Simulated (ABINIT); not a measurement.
## Oneshot calculation, with input and output: Si (part 1 of 3)

System: Si (4 atoms in the cell).
Method: Kohn-Sham DFT of a periodic cell, LDA, PseudoDojo NC SR LDA v0.4.1 standard, no spin polarisation (ABINIT 10.8.3).

The structure derives from a Materials Project entry.

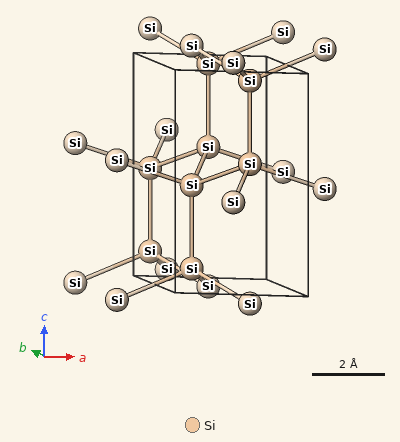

**Figure 1.** The input geometry (ball-and-stick view of the cell of the calculation, repeated 1 × 2 × 1, seen slightly off an axis; neighbours outside the cell are drawn fainter). An atom can appear more than once, as a periodic image.

The input
```
# Datasets
ndtset 3

# Pseudopotentials
pp_dirpath "./"
pseudos "Si.upf"

# Structure
acell 3*1.0
rprim
     7.2401406968     0.0000000000     0.0000000000
    -3.6200703485     6.2701457705     0.0000000000
     0.0000000000     0.0000000000    11.9669212312
ntypat 1
znucl 14
natom 4
typat 1 1 1 1
xred
            2/3            1/3   0.9369905000
            1/3            2/3   0.4369905000
            2/3            1/3   0.5630095000
            1/3            2/3   0.0630095000

# Plane-wave basis
ecut 14.0

# k points
kptopt 1
ngkpt 5 5 2
nshiftk 1
shiftk 0.0 0.0 0.0
istwfk *1

# Exchange and correlation
ixc 7

# Bands and occupations
occopt 1

# SCF cycle
nstep 80
diemac 6.0

# Output
iomode 3
prteig 0
prtebands 0

# Dataset 1: ground state
nband1 8
tolvrs1 1.0e-12
prtden1 1
prtwf1 0

# Dataset 2: empty bands at fixed density
iscf2 -2
getden2 1
nband2 20
nbdbuf2 4
tolwfr2 1.0e-12
nstep2 120
prtden2 0

# Dataset 3: self-energy
optdriver3 4
getwfk3 2
nband3 16
ecutsigx3 14.0
ecutwfn3 14.0
symsigma3 1
gwcalctyp3 15
ixc_sigma3 41
getden3 1
fftgw3 01
gw_qprange3 -12
```

Hardware: 1 thread of Intel Xeon @ 2.50GHz (Skylake/Cascade Lake), 32 GiB of memory available, shared host.

Launched with:
```bash
abinit run.abi > log 2>&1
```

Log
```
.Version 10.8.3 of ABINIT
 DATASET    1 : space group P6_3/m m c (#194); Bravais hP (primitive hexag.)
================================================================================
 Values of the parameters that define the memory need for DATASET  1.
     intxc =       0    ionmov =       0      iscf =       7    lmnmax =       6
     lnmax =       6     mgfft =      45  mpssoang =       3    mqgrid =    3001
     natom =       4  nloc_mem =       1    nspden =       1   nspinor =       1
    nsppol =       1      nsym =      24    n1xccc =    2501    ntypat =       1
    occopt =       1   xclevel =       1
       mpw =        1370          nfft =       32805          nkpt =          10
================================================================================
================================================================================

 DATASET    2 : space group P6_3/m m c (#194); Bravais hP (primitive hexag.)
================================================================================
 Values of the parameters that define the memory need for DATASET  2.
     intxc =       0    ionmov =       0      iscf =      -2    lmnmax =       6
     lnmax =       6     mgfft =      45  mpssoang =       3    mqgrid =    3001
     natom =       4  nloc_mem =       1    nspden =       1   nspinor =       1
    nsppol =       1      nsym =      24    n1xccc =    2501    ntypat =       1
    occopt =       1   xclevel =       1
       mpw =        1370          nfft =       32805          nkpt =          10
================================================================================
================================================================================

 DATASET    3 : space group P6_3/m m c (#194); Bravais hP (primitive hexag.)
================================================================================
 Values of the parameters that define the memory need for DATASET  3.
     intxc =       0    ionmov =       0      iscf =       7    lmnmax =       6
     lnmax =       6     mgfft =      45  mpssoang =       3    mqgrid =    3001
     natom =       4  nloc_mem =       1    nspden =       1   nspinor =       1
    nsppol =       1      nsym =      24    n1xccc =    2501    ntypat =       1
    occopt =       1   xclevel =       2
       mpw =        1370          nfft =       32805          nkpt =          10
================================================================================
================================================================================

--------------------------------------------------------------------------------
------------- Echo of variables that govern the present computation ------------
--------------------------------------------------------------------------------
 -outvars: echo values of preprocessed input variables --------
            acell      1.0000000000E+00  1.0000000000E+00  1.0000000000E+00 Bohr
              amu      2.80855000E+01
           diemac      6.00000000E+00
             ecut      1.40000000E+01 Hartree
         ecutsigx1     0.00000000E+00 Hartree
         ecutsigx2     0.00000000E+00 Hartree
         ecutsigx3     1.40000000E+01 Hartree
          ecutwfn1     0.00000000E+00 Hartree
          ecutwfn2     0.00000000E+00 Hartree
          ecutwfn3     1.40000000E+01 Hartree
            fftgw1         21
            fftgw2         21
            fftgw3          1
           getden1          0
           getden2          1
           getden3          1
           getwfk1          0
           getwfk2          0
           getwfk3          2
        gwcalctyp1          0
        gwcalctyp2          0
        gwcalctyp3         15
       gw_qprange1          0
       gw_qprange2          0
       gw_qprange3        -12
             iscf1          7
             iscf2         -2
             iscf3          7
              ixc           7
        ixc_sigma1          1
        ixc_sigma2          1
        ixc_sigma3         41
           jdtset        1    2    3
         kptrlatt        5    0    0      0    5    0      0    0    2
          kptrlen      2.39338425E+01
            natom           4
            nband1          8
            nband2         20
            nband3         16
          nbandhf           8
           nbdbuf1          0
           nbdbuf2          4
           nbdbuf3          0
           ndtset           3
            ngfft          27      27      45
             nkpt          10
           nkpthf          50
          npwsigx1          0
          npwsigx2          0
          npwsigx3       1341
            nstep1         80
            nstep2        120
            nstep3         80
             nsym          24
           ntypat           1
        optdriver1          0
        optdriver2          0
        optdriver3          4
           prtden1          1
           prtden2          0
           prtden3          1
        prtebands           0
           prteig           0
            prtwf1          0
            prtwf2          1
            prtwf3          1
            rprim      7.2401406968E+00  0.0000000000E+00  0.0000000000E+00
                      -3.6200703485E+00  6.2701457705E+00  0.0000000000E+00
                       0.0000000000E+00  0.0000000000E+00  1.1966921231E+01
          spgroup         194
           tolvrs1     1.00000000E-12
           tolvrs2     0.00000000E+00
           tolvrs3     0.00000000E+00
           tolwfr1     0.00000000E+00
           tolwfr2     1.00000000E-12
           tolwfr3     0.00000000E+00
            typat      1  1  1  1
          usefock1          0
          usefock2          0
          usefock3          1
           xangst      1.9156587289E+00  1.1060060828E+00  5.9336066503E+00
                      -3.5278632849E-11  2.2120121657E+00  2.7672956523E+00
                       1.9156587289E+00  1.1060060828E+00  3.5653263436E+00
                      -3.5278632849E-11  2.2120121657E+00  3.9901534565E-01
            xcart      3.6200703484E+00  2.0900485902E+00  1.1212891508E+01
                      -6.6666954182E-11  4.1800971803E+00  5.2294308923E+00
                       3.6200703484E+00  2.0900485902E+00  6.7374903389E+00
                      -6.6666954182E-11  4.1800971803E+00  7.5402972332E-01
             xred      6.6666666667E-01  3.3333333333E-01  9.3699050000E-01
                       3.3333333333E-01  6.6666666667E-01  4.3699050000E-01
                       6.6666666667E-01  3.3333333333E-01  5.6300950000E-01
                       3.3333333333E-01  6.6666666667E-01  6.3009500000E-02
            znucl       14.00000

================================================================================

 chkinp: Checking input parameters for consistency, jdtset=   1.

 chkinp: Checking input parameters for consistency, jdtset=   2.

 chkinp: Checking input parameters for consistency, jdtset=   3.

================================================================================
== DATASET  1 ==================================================================

--- !DatasetInfo
iteration_state: {dtset: 1, }
dimensions: {natom: 4, nkpt: 10, mband: 8, nsppol: 1, nspinor: 1, nspden: 1, mpw: 1370, }
cutoff_energies: {ecut:  14.0, pawecutdg:  -1.0, }
electrons: {nelect:   1.60000000E+01, charge:   0.00000000E+00, occopt:   1.00000000E+00, tsmear:   1.00000000E-02, }
meta: {optdriver: 0, ionmov: 0, optcell: 0, iscf: 7, paral_kgb: 0, }
...

 Exchange-correlation functional for the present dataset will be:
  LDA: Perdew-Wang 92 LSD fit to Ceperley-Alder data - ixc=7
  J.P.Perdew and Y.Wang, PRB 45, 13244 (1992)

 Real(R)+Recip(G) space primitive vectors, cartesian coordinates (Bohr,Bohr^-1):
 R(1)=  7.2401407  0.0000000  0.0000000  G(1)=  0.1381189  0.0797430  0.0000000
 R(2)= -3.6200703  6.2701458  0.0000000  G(2)=  0.0000000  0.1594859  0.0000000
 R(3)=  0.0000000  0.0000000 11.9669212  G(3)=  0.0000000  0.0000000  0.0835637
 Unit cell volume ucvol=  5.4325918E+02 bohr^3
 Angles (23,13,12)=  9.00000000E+01  9.00000000E+01  1.20000000E+02 degrees

 getcut: wavevector=  0.0000  0.0000  0.0000  ngfft=  27  27  45
         ecut(hartree)=     14.000   => boxcut(ratio)=   2.13415

--- Pseudopotential description ------------------------------------------------
- pspini: atom type   1  psp file is ./Si.upf
  14.00000   4.00000  180309                  znucl, zion, pspdat
12 -1012 2 -1 1510                            pspcod,pspxc,lmax,lloc,mmax
     nproj     2     2     2

   4.26882533E+02                                ecore*ucvol(ha*bohr**3)
--------------------------------------------------------------------------------

================================================================================

--- !BeginCycle
iteration_state: {dtset: 1, }
solver: {iscf: 7, nstep: 80, nline: 4, wfoptalg: 0, }
tolerances: {tolvrs: 1.00E-12, }
...

     iter   Etot(hartree)      deltaE(h)  residm     vres2
 ETOT  1  -17.026416818655    -1.703E+01 1.463E-02 1.344E+01
 ETOT  2  -17.046420394589    -2.000E-02 7.774E-04 2.235E-01
 ETOT  3  -17.046501716371    -8.132E-05 4.642E-05 4.818E-03
 ETOT  4  -17.046506070300    -4.354E-06 1.451E-05 6.819E-05
 ETOT  5  -17.046506655571    -5.853E-07 1.211E-06 7.696E-07
 ETOT  6  -17.046506746970    -9.140E-08 3.883E-07 9.143E-09
 ETOT  7  -17.046506761671    -1.470E-08 3.208E-08 1.207E-10
 ETOT  8  -17.046506764060    -2.389E-09 1.027E-08 3.022E-12
 ETOT  9  -17.046506764450    -3.896E-10 8.530E-10 7.149E-14

 At SCF step    9       vres2   =  7.15E-14 < tolvrs=  1.00E-12 =>converged.

 Cartesian components of stress tensor (hartree/bohr^3)
  sigma(1 1)=  7.20420762E-05  sigma(3 2)=  0.00000000E+00
  sigma(2 2)=  7.20420762E-05  sigma(3 1)=  0.00000000E+00
  sigma(3 3)=  8.75272578E-05  sigma(2 1)=  2.42164619E-14

--- !ResultsGS
iteration_state: {dtset: 1, }
comment   : Summary of ground state results
lattice_vectors:
- [  7.2401407,   0.0000000,   0.0000000, ]
- [ -3.6200703,   6.2701458,   0.0000000, ]
- [  0.0000000,   0.0000000,  11.9669212, ]
lattice_lengths: [   7.24014,    7.24014,   11.96692, ]
lattice_angles: [ 90.000,  90.000, 120.000, ] # degrees, (23, 13, 12)
lattice_volume:   5.4325918E+02
convergence: {deltae: -3.896E-10, res2:  7.149E-14, residm:  8.530E-10, diffor: null, }
etotal    :  -1.70465068E+01
entropy   :   0.00000000E+00
fermie    :   1.80436286E-01
cartesian_stress_tensor: # hartree/bohr^3
- [  7.20420762E-05,   2.42164619E-14,   0.00000000E+00, ]
- [  2.42164619E-14,   7.20420762E-05,   0.00000000E+00, ]
- [  0.00000000E+00,   0.00000000E+00,   8.75272578E-05, ]
pressure_GPa:  -2.2714E+00
xred      :
- [  6.6667E-01,   3.3333E-01,   9.3699E-01, Si]
- [  3.3333E-01,   6.6667E-01,   4.3699E-01, Si]
- [  6.6667E-01,   3.3333E-01,   5.6301E-01, Si]
- [  3.3333E-01,   6.6667E-01,   6.3009E-02, Si]
cartesian_forces: # hartree/bohr
- [ -1.02273901E-28,  -3.38183224E-28,   1.26353443E-03, ]
- [ -2.78928822E-29,   1.77143594E-28,   1.26353443E-03, ]
- [ -1.76654921E-28,  -2.52295421E-28,  -1.26353443E-03, ]
- [  3.06821704E-28,   4.13335052E-28,  -1.26353443E-03, ]
force_length_stats: {min:   1.26353443E-03, max:   1.26353443E-03, mean:   1.26353443E-03, }
...

 Integrated electronic density in atomic spheres:
 ------------------------------------------------
 Atom  Sphere_radius  Integrated_density
    1        2.00000          1.79384907
    2        2.00000          1.78093003
    3        2.00000          1.78093003
    4        2.00000          1.79384907
================================================================================

 ----iterations are completed or convergence reached----

 Mean square residual over all n,k,spin=   10.673E-12; max=  85.295E-11
 reduced coordinates (array xred) for    4 atoms
       0.666666666667      0.333333333333      0.936990500000
       0.333333333333      0.666666666667      0.436990500000
       0.666666666667      0.333333333333      0.563009500000
       0.333333333333      0.666666666667      0.063009500000
 rms dE/dt=  8.7299E-03; max dE/dt=  1.5121E-02; dE/dt below (all hartree)
    1       0.000000000000      0.000000000000     -0.015120616941
    2       0.000000000000     -0.000000000000     -0.015120616941
    3       0.000000000000      0.000000000000      0.015120616941
    4      -0.000000000000     -0.000000000000      0.015120616941

 cartesian coordinates (angstrom) at end:
    1      1.91565872892172     1.10600608284582     5.93360665027388
    2     -0.00000000003528     2.21201216569163     2.76729565231078
    3      1.91565872892172     1.10600608284582     3.56532634361540
    4     -0.00000000003528     2.21201216569163     0.39901534565231

 cartesian forces (hartree/bohr) at end:
    1     -0.00000000000000    -0.00000000000000     0.00126353442533
    2     -0.00000000000000     0.00000000000000     0.00126353442533
    3     -0.00000000000000    -0.00000000000000    -0.00126353442533
    4      0.00000000000000     0.00000000000000    -0.00126353442533
 frms,max,avg= 7.2950194E-04 1.2635344E-03   0.000E+00  0.000E+00  0.000E+00 h/b

 cartesian forces (eV/Angstrom) at end:
    1     -0.00000000000000    -0.00000000000000     0.06497355252184
    2     -0.00000000000000     0.00000000000000     0.06497355252184
    3     -0.00000000000000    -0.00000000000000    -0.06497355252184
    4      0.00000000000000     0.00000000000000    -0.06497355252184
 frms,max,avg= 3.7512498E-02 6.4973553E-02   0.000E+00  0.000E+00  0.000E+00 e/A
 length scales=  1.000000000000  1.000000000000  1.000000000000 bohr
              =  0.529177210544  0.529177210544  0.529177210544 angstroms
 Fermi (or HOMO) energy (hartree) =   0.18044   Average Vxc (hartree)=  -0.34617
 Eigenvalues (hartree) for nkpt=  10  k points:
 kpt#   1, nband=  8, wtk=  0.02000, kpt=  0.0000  0.0000  0.0000 (reduced coord)
  -0.26781   -0.18374   -0.08577    0.12478    0.12478    0.16734    0.18044    0.18044
 prteigrs : prtvol=0 or 1, do not print more k-points.

--- !EnergyTerms
iteration_state     : {dtset: 1, }
comment             : Components of total free energy in Hartree
kinetic             :  6.15204309305715E+00
hartree             :  1.12580315044369E+00
xc                  : -6.19390625568051E+00
Ewald energy        : -1.67450768357270E+01
psp_core            :  7.85780612145011E-01
local_psp           : -4.78971678430861E+00
non_local_psp       :  2.61856625562024E+00
total_energy        : -1.70465067644500E+01
total_energy_eV     : -4.63859079712177E+02
band_energy         : -2.35740458646540E-01
...

 Cartesian components of stress tensor (hartree/bohr^3)
  sigma(1 1)=  7.20420762E-05  sigma(3 2)=  0.00000000E+00
  sigma(2 2)=  7.20420762E-05  sigma(3 1)=  0.00000000E+00
  sigma(3 3)=  8.75272578E-05  sigma(2 1)=  2.42164619E-14

-Cartesian components of stress tensor (GPa)         [Pressure= -2.2714E+00 GPa]
- sigma(1 1)=  2.11955106E+00  sigma(3 2)=  0.00000000E+00
- sigma(2 2)=  2.11955106E+00  sigma(3 1)=  0.00000000E+00
- sigma(3 3)=  2.57514083E+00  sigma(2 1)=  7.12472907E-10
```

Run time: the ABINIT run behind this (4 atoms in its input) took 33 s on one thread of Intel Xeon Platinum 8259CL (Skylake/Cascade Lake). The machine was shared, so the time is rough.
